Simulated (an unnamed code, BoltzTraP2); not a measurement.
System: RaF2, space group Fm-3m.

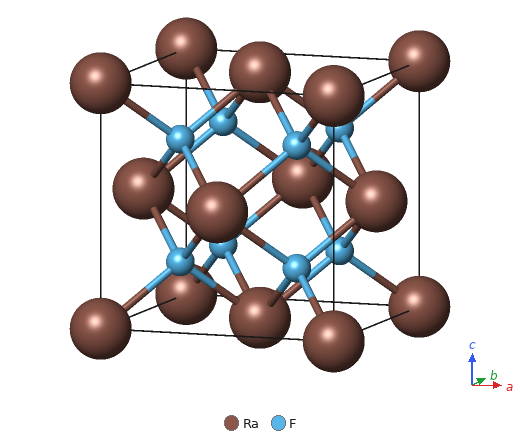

The structure (radium brown, fluorine blue). Some periodic images of atoms are drawn too.

The structure is cubic, space group Fm-3m (No. 225). Conventional cell: a = 6.368 Å, b = 6.368 Å, c = 6.368 Å, α = 90.00°, β = 90.00°, γ = 90.00°. Nearest to Ra lie 8 F at 2.76 Å. Nearest to F lie 4 Ra at 2.76 Å. Farther neighbours and most contacts between anions are not listed.

```
Ra F
1.0
     0.00000    3.18400    3.18400
     3.18400    0.00000    3.18400
     3.18400    3.18400    0.00000
Ra F
1 2
Direct
  0.00000 0.00000 0.00000
  0.25000 0.25000 0.25000
  0.75000 0.75000 0.75000
```

Method: DFT PBE, scalar-relativistic, plane waves, PseudoDojo norm-conserving pseudopotentials (unnamed code). Settings: cutoff 1142.88 eV, 6×6×6 k-mesh, fixed occupations, PAW set nc. The continuum model cannot tell whether a carrier traps itself on a few atoms, as holes do in many halides and oxides. Semilocal functionals usually give gaps that are too small, and light masses that are too light along with them. Spin–orbit coupling is left out, which can shift and split bands of the heavier elements.

The database entry behind the starting cell is an old determination (1936), so it need not match the best structure at ambient conditions.

Predict the ε₀ (ions relaxed, fixed cell).

Cubic symmetry reduces a second-rank tensor to one number. Polar modes add to the electronic screening, so the static value lies above ε∞ (2.38 on average), here by 5.83. The ε₀ (ions relaxed, fixed cell) is isotropic, 8.22.

ε₀ (ions relaxed, fixed cell):

```
8.22 0.00 0.00
0.00 8.22 0.00
0.00 0.00 8.22
```

Measured cost of this study's runs, whether or not they are used above (RaF2, 3 atoms), all on 4 threads of Intel Xeon Platinum 8375C at 2.90GHz (Ice Lake), shared host:

| program | run | level | k-mesh | cutoff | dense mesh | runs | wall time |
| --- | --- | --- | --- | --- | --- | --- | --- |
| unnamed code | SCF | PBE | 6×6×6 | 1142.9 eV | – | 2 | 1.3 to 1.6 s each |
| unnamed code | SCF, dense-mesh levels and bands, from a saved state | PBE | 6×6×6 | 1142.9 eV | 16×16×16 | 1 | 14 s |
| unnamed code | SCF and states at listed k-points, from a saved state | PBE | 6×6×6 | 1142.9 eV | – | 3 | 2.4 to 7.4 s each |
| BoltzTraP2 | BoltzTraP2 interpolation and integration | PBE | – | – | 16×16×16 | 1 | 5.1 s |
| unnamed code | SCF and states at listed k-points | PBE | 6×6×6 | 1142.9 eV | – | 4 | 2.3 to 3.8 s each |
| unnamed code | relaxation of atoms and states at listed k-points | PBE | 6×6×6 | 1142.9 eV | – | 2 | 10 s each |
| unnamed code | DFPT phonons | PBE | 6×6×6 | 1142.9 eV | – | 1 | 26 s |
| unnamed code | SCF | PBE, spin-orbit | 6×6×6 | 1142.9 eV | – | 1 | 9.2 s |
| unnamed code | SCF, dense-mesh levels and bands, from a saved state | PBE, spin-orbit | 6×6×6 | 1142.9 eV | 14×14×14 | 1 | 93 s |
| unnamed code | SCF and states at listed k-points, from a saved state | PBE, spin-orbit | 6×6×6 | 1142.9 eV | – | 1 | 77 s |
| BoltzTraP2 | BoltzTraP2 interpolation and integration | PBE, spin-orbit | – | – | 14×14×14 | 1 | 5.8 s |

Each time is that of one step. Some steps read the files of earlier runs, which need not all be listed here.

[Launcher and loader lines and one remark on files are left out of these logs.]

[Logs are printed without paths, hosts, clocks, repeated set-up lines and the standing remarks that a program may print on its own settings, such as how far it seeks lower states.]

[Hosts, paths, dates, database ids (printed as entryN), source tags and the programs' standing remarks are cut or masked in the printed files.]
